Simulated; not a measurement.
# LiTaO3 (R3c): V_Ta, q = −1, part 2 of 2

Wanted: the geometry of V_Ta at charge −1 in LiTaO3 (R3c), and the states that it brings. We take a cell of 80 host atoms with 1 Ta taken out.

Plane-wave PAW DFT, PBEsol; relaxation and single points of a defect supercell at fixed charge in a uniform background.

So far: The structure; Geometry, PBEsol.

### Step 2. Geometry, PBEsol (continued)

Level of this step: plane-wave PAW DFT, PBEsol; relaxation of all atoms of a defect supercell at fixed charge in a uniform background.

Relaxation path (22 of 25):

```tsv
step	energy less that of the first step (eV)	largest force component (eV/Å)
1	0.0000	3.4381
2	-2.3422	1.1236
3	-3.0769	0.5413
4	-3.2958	0.3547
6	-3.4065	0.2962
7	-3.4265	0.1502
8	-3.4429	0.1737
9	-3.4848	0.4724
10	-3.5266	1.3931
11	-4.0276	1.4629
12	-2.8807	13.1728
14	-4.6236	0.3524
15	-4.6920	0.2289
16	-4.7209	0.1779
17	-4.7404	0.2436
18	-4.7532	0.2139
19	-4.7630	0.1572
20	-4.7672	0.0505
22	-4.7665	0.0569
23	-4.7691	0.0251
24	-4.7679	0.0561
25	-4.7694	0.0180
```

Relaxation steps 12, 22, 24 were tried and not accepted.

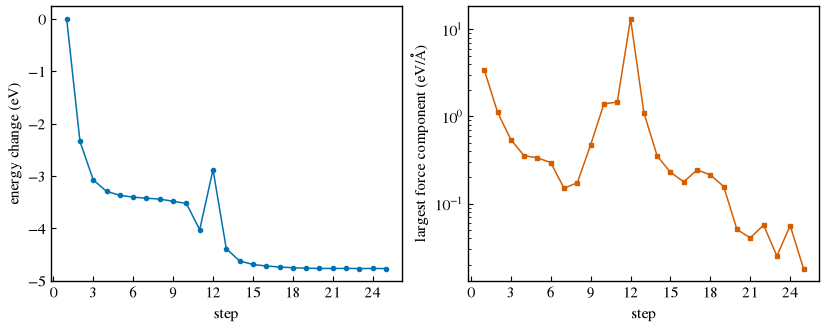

Energy and largest force along the relaxation.

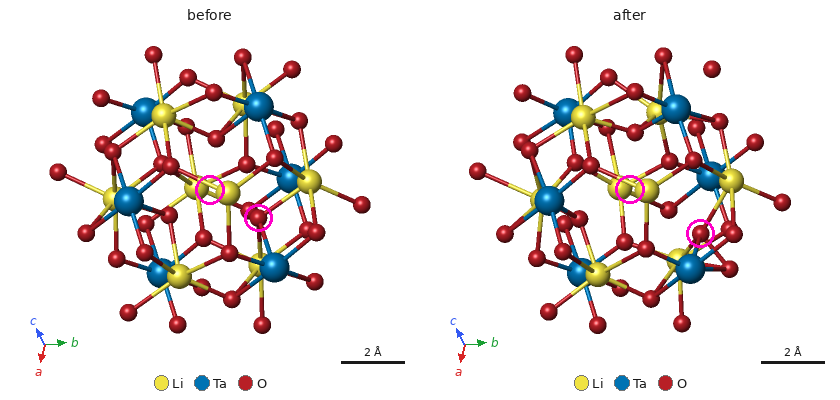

Before and after: the atoms that start within 5 Å of the centre. O67, which moves most, is ringed if it is among them. A ring with no atom in it marks the empty centre. Bonds to atoms that aren't drawn are left out.

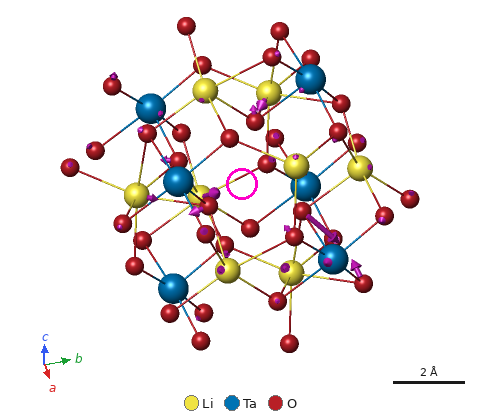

Displacements in the relaxation from the typed sites near the centre, exaggerated, the mean shift taken out; the longest in the cell stands for 0.93 Å. A ring marks the centre wherever it is empty.

The atoms that moved most (Å, from the sites as typed, ahead of the random displacement, the mean shift of all atoms taken out):

```tsv
atom	dx	dy	dz	length
O67	-0.308	0.862	-0.159	0.929
Li2	0.001	0.008	0.718	0.718
O65	-0.108	-0.389	-0.090	0.413
Li30	0.329	0.084	0.125	0.361
O55	0.323	-0.078	-0.010	0.333
Ta32	-0.227	-0.008	-0.170	0.283
Li60	-0.056	-0.100	-0.227	0.254
Li71	0.094	0.144	0.174	0.245
```

The largest force component ends at 0.0180 eV/Å, within the tolerance of 0.02 eV/Å. The energy fell by 4.77 eV, counted from the randomly displaced start.

The atoms nearest to the centre after the run:

```tsv
atom	distance (Å)
O36	2.102
O55	2.200
O29	2.213
O48	2.236
O14	2.265
Li2	2.270
O67	2.696
Li30	2.702
```

Among the atoms that came to bonding distance: O67–O65 1.46 Å (from 2.72).

### Step 3. Single point on the relaxed structure

The relaxed structure is kept and the sampling changed to a 2×2×2 shifted mesh. This run also reports how far each state near the gap is spread.

The sampling is now a 2×2×2 shifted mesh.

The input, qm1.point/input.yaml:

```yaml
crystal:
  checkpoint: "../qm1.relax_smeared.run"
  host: checkpoint
total_charge: -1
basis:
  ecutwfc: 420
  xc_grid: 2
hamiltonian:
  xc: pbesol
kpoints:
  mp_grid: { grid: [2, 2, 2], shift: [0.5, 0.5, 0.5] }
scf:
  occupations: { method: fermi_dirac, width: 0.01 }
  max_iter: 80
output:
  forces: true
  eigenvalues: true
  charged_corrections:
    epsilon: [5.06, 5.06, 5.17]
    static_epsilon: [42.66, 42.66, 37.55]
    defect_position: [0.499596, 0.499596, 0.499596]
  eigenstates: { localisation: true }
  populations: true
  band_densities: [{ bands: [v1, v1] }, { bands: [c1, c1] }]
  write_density: true
  write_potential: true
  volumetric_format: npy
checkpoint:
  read: "../qm1.relax_smeared.run"
  write: "../qm1.point.run"
  compress: false
  write_wavefunctions: false
  write_every: 100000
```

The run is started by

```
dft run input.yaml --threads 4 --pin off --max-ram 14131MiB --backend cpu --events-out ev --progress --plain --runs-dir out
```

Numbers of over 12 decimals in the logs are rounded to 6 here.

The program printed:

```text
[...]
crystal.checkpoint: the structure is that of <dir>, a `relax` run, at its step 25: its result, under pbesol at a charge of -1 e; 79 atoms read, 0 with a starting moment; crystal.structure_sha256 for this input is
[...]
Crystal: 79 atoms, lattice volume = 840.170 Å³
Basis set: ecut = 420 eV, 16399 PW (Γ), exchange–correlation on 150×150×150 points (8 copies of the dense FFT grid, shifted against one another)
Bands: 345, of which v1, the nominal top of the filled ones, is band 266 counted from 1 (265 counted from 0)
Symmetry: 1 space group operations
[...]
k-points: 4 of 8 (time reversal used)
[...]
Stability of the state it starts from, as read at its close in the unpolarized treatment: not read negative (Ritz values of 1 − χ₀K, real part plus size of imaginary part, from 1.4 to 1.4, by its mixing steps under no symmetry)
[...]
iter 1 solved again at ethr=2.12e-5 eV; its pass at ethr=3.10e-3 eV (dr2=1.13e-1 eV) is discarded
[...]
SCF iter  22: F=-177338.652426 eV  HF=-177338.652426 eV  |F-HF|=7.92e-8  |Δ(HF+E_count)|=   8.88e-9  Δρ=2.95e-6  dr2=9.16e-8  ethr=1.88e-11  ⟨swp⟩=8.0  Hψ=7014  notcnv=0
SCF 1 converged in 22 iterations: F = -177338.652426 eV  dr2 = 9.16e-8
[...]
SCF converged after 22 iterations
Free energy (F): -177338.652426 eV
[...]
Internal energy: -177338.640636 eV  (E = F + TS)
E sigma→0 (E₀):  -177338.646531 eV
Entropy (-TS):   -0.011790 eV (-0.149 meV/atom)
Fermi energy:    7.283997 eV
[...]
--- Forces (eV/Å), atoms counted from 1 ---
  atom   1  Li     0.00082542     0.00257573     0.00059226
  atom   2  Li     0.00736828     0.00814262    -0.01251052
  [... 11 atoms left out ...]
  atom  14  O     -0.00027715     0.04172664     0.05001454
  [... 14 atoms left out ...]
  atom  29  O      0.01072133     0.02594133     0.02247574
  atom  30  Li    -0.00295602    -0.00459671     0.00450263
  [... 5 atoms left out ...]
  atom  36  O     -0.00128398     0.02011942     0.02421798
  [... 11 atoms left out ...]
  atom  48  O      0.03774490    -0.02019381    -0.00920298
  [... 1 atom left out ...]
  atom  50  Li    -0.00143666     0.01856364     0.02869590
  [... 4 atoms left out ...]
  atom  55  O      0.01319971    -0.00562170     0.04266969
  [... 4 atoms left out ...]
  atom  60  Li    -0.02001664    -0.00928885     0.01296802
  [... 6 atoms left out ...]
  atom  67  O      0.03603958     0.00117717    -0.00169252
  [... 12 atoms left out ...]
  max |Σ_I F_I| component: 2.18e-4 eV/Å
[...]
F Makov-Payne    = n/a  (the rows are of the electrons' constant alone; dft place-levels tells what screens the charge)
[...]
--- Band table (eV) ---
[...]
[... further k-points left out ...]
--- Löwdin populations: 79 sites ---
  site symbol       q [e]
     0     Li      2.2874
     1     Li      2.2716
  [... 11 atoms left out ...]
    13      O      6.6943
  [... 14 atoms left out ...]
    28      O      6.7134
    29     Li      2.2770
  [... 5 atoms left out ...]
    35      O      6.6734
  [... 11 atoms left out ...]
    47      O      6.7111
  [... 1 atom left out ...]
    49     Li      2.2804
  [... 4 atoms left out ...]
    54      O      6.6428
  [... 4 atoms left out ...]
    59     Li      2.2812
  [... 6 atoms left out ...]
    66      O      6.3773
  [... 12 atoms left out ...]
  spilling = 0.005388 (of n_electrons = 532.000000)
--- Band densities, each state counted as filled ---
  window                                       electrons  max residual (eV)  cut levels
  bands: [v1, v1]                               2.000000             4.4e-9           0
  bands: [c1, c1]                               2.000000             1.2e-6           0
```

Elapsed: 2.2 min, on 4 threads of Arm Neoverse V2, shared host; peak memory 5.1 GiB.

Reading the cycles: dr2 is the Hartree energy of the density residual (eV), the measure of convergence; HF is the Harris–Foulkes estimate of the energy, which meets the free energy F at convergence.

Under PBEsol at a 2×2×2 shifted mesh the largest force component on this structure is 0.17 eV/Å, so it isn't at rest in these settings.

States next to the filling edge at the first k-point, on the run's own zero (eigenstates.tsv). The participation number counts the atoms that a state is spread over, of 79; bands count from 0.

```tsv
spin	band	energy (eV)	occupation	participation	largest share on	share
both	260	7.079	2.00	29.4	O36	0.09
both	261	7.136	2.00	20.3	O36	0.13
both	262	7.162	2.00	17.2	O29	0.16
both	263	7.192	2.00	15.9	O48	0.15
both	264	7.223	2.00	15.3	O36	0.21
both	265	7.246	1.96	8.0	O67	0.25
both	266	7.339	0.01	11.1	O55	0.23
both	267	10.842	0.00	16.2	Ta32	0.15
both	268	11.093	0.00	21.4	Ta73	0.09
both	269	11.160	0.00	24.2	Ta3	0.09
both	270	11.261	0.00	21.8	Ta32	0.11
```

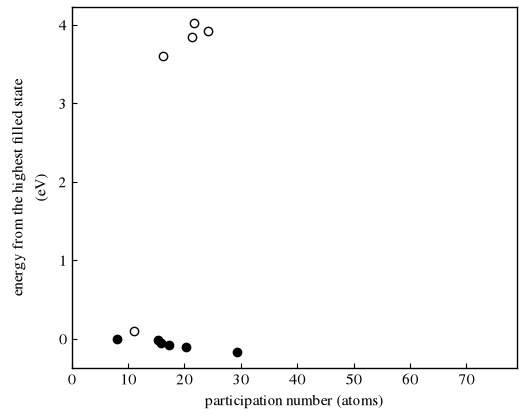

States next to the filling edge at the first k-point: energy against spread. Filled marks are occupied, open marks empty.

Valence electrons by atom (Löwdin), nearest atoms first, with the excess over far atoms of the same element, which can also hold differences between inequivalent host sites (the log counts sites from 0):

```tsv
atom	distance from the centre (Å)	electrons	excess
O36	2.10	6.673	-0.070
O55	2.20	6.643	-0.100
O29	2.21	6.713	-0.030
O48	2.24	6.711	-0.032
O14	2.27	6.694	-0.049
Li2	2.27	2.272	-0.015
O67	2.70	6.377	-0.366
Li30	2.70	2.277	-0.009
```

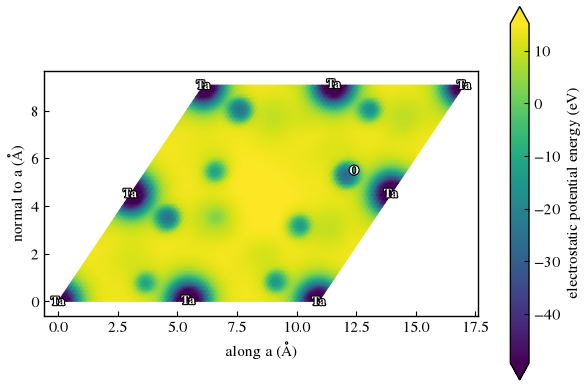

Electrostatic potential energy in the ab plane at fractional z = 0.500, through the centre, with atoms of Ta and O within 0.45 Å of it. With pseudopotentials it is smooth inside the atoms' cores, unlike the true potential.

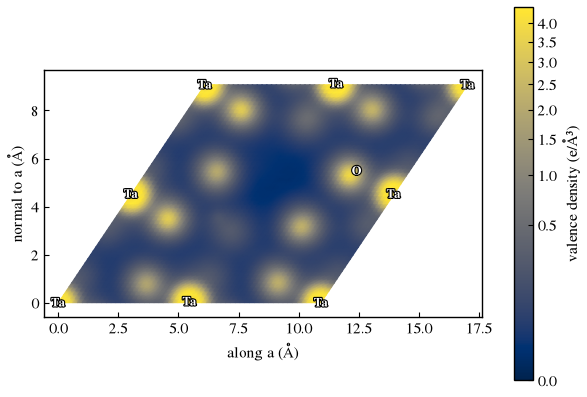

Valence density in the ab plane at fractional z = 0.500, through the centre, with atoms of Ta and O within 0.45 Å of it. It is the smooth field of the valence electrons, not physical close to the nuclei. The colour scale is stretched toward low values.

### Step 4. Summary of results

| Item | Value |
| --- | --- |
| charge | −1 |
| total moment | none, the run has no spin polarisation |
| energy gained in the first finished relaxation of this state as set up | 4.77 eV, from the randomly displaced start |
| largest displacement from the ideal sites | 0.93 Å |
| atoms nearest to the centre | O 2.10, O 2.20, O 2.21, O 2.24, O 2.27, Li 2.27 Å |
| states at the filling edge | filled in part |

**Reading.** At charge −1 the cell relaxes by 4.77 eV from its start (a figure that depends in part on that start) in its first finished relaxation; after the last one (PBEsol) atoms stand up to 0.93 Å from the ideal sites. The energy fell by 4.769 eV from the randomly displaced start; against the sites as typed, O67 ends farthest off, by 0.93 Å, once the mean shift is taken out. Under PBEsol at a 2×2×2 shifted mesh, some levels at the filling edge are filled in part, under a smearing of 0.01 eV. Fixed occupations did not converge here, and a width of 0.01 eV did. Keep in mind: PBEsol makes the gap too small and tends to spread out bound carriers; spin–orbit coupling, which can matter with heavy atoms, is left out; force components of up to 0.17 eV/Å remain in a run at the final settings.

[Logs are printed without paths, hosts, clocks, repeated set-up lines and the standing remarks that a program may print on its own settings, such as how far it seeks lower states.]

[Hosts, paths, dates, database ids (printed as entryN), source tags and the programs' standing remarks are cut or masked in the printed files.]

[A defect's name tells the site on which it was built; relaxed atoms can leave that site.]

[For some hosts the program warned that the k-mesh of the response run may be too coarse for force constants and the static dielectric constant; such warnings are not shown here.]
